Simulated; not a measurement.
# Electron–phonon coupling along the phonon dispersion of Zr

Zirconium (Zr, space group P6₃/mmc, No. 194), with a = 3.235 Å and c = 5.165 Å. Computed with PBE: phonons by linear response on 6 × 6 × 4 wavevectors and couplings interpolated to a 36 × 36 × 20 mesh, at the computed lattice constants. The area of each dot shows the half width of that phonon.

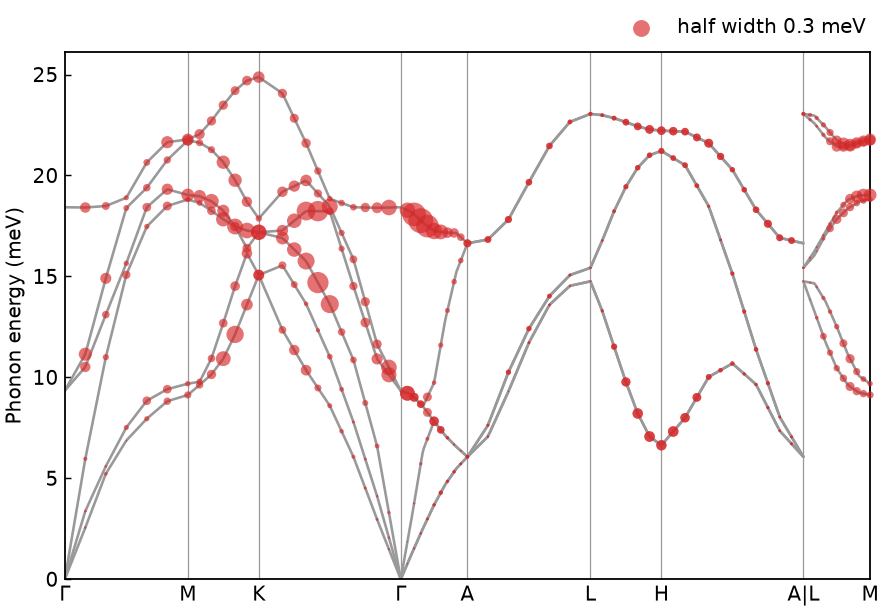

Phonons decay into electron–hole pairs, which gives them a width. The largest half width on these lines is 0.66 meV, for a phonon of 17.8 meV between Γ and A, about 30 % of the way from Γ. Dots stand at the 66 wavevectors for which widths are at hand; bare stretches of the lines say nothing on damping. Summed over the whole zone the coupling constant is λ = 0.60. Halving the mesh of the coupling within this run changes λ by 5 %, so it is settled no better than that.

The run (DFPT phonons and electron-phonon coupling, PBE, Zr, 2 atoms, k-mesh 18×18×12, cutoff 420 eV, q-mesh 6×6×4, dense mesh 36×36×20) took 4.6 min on 1 × NVIDIA GB200 (shared by up to 2 runs) with 16 threads of Arm Neoverse V2, shared host.
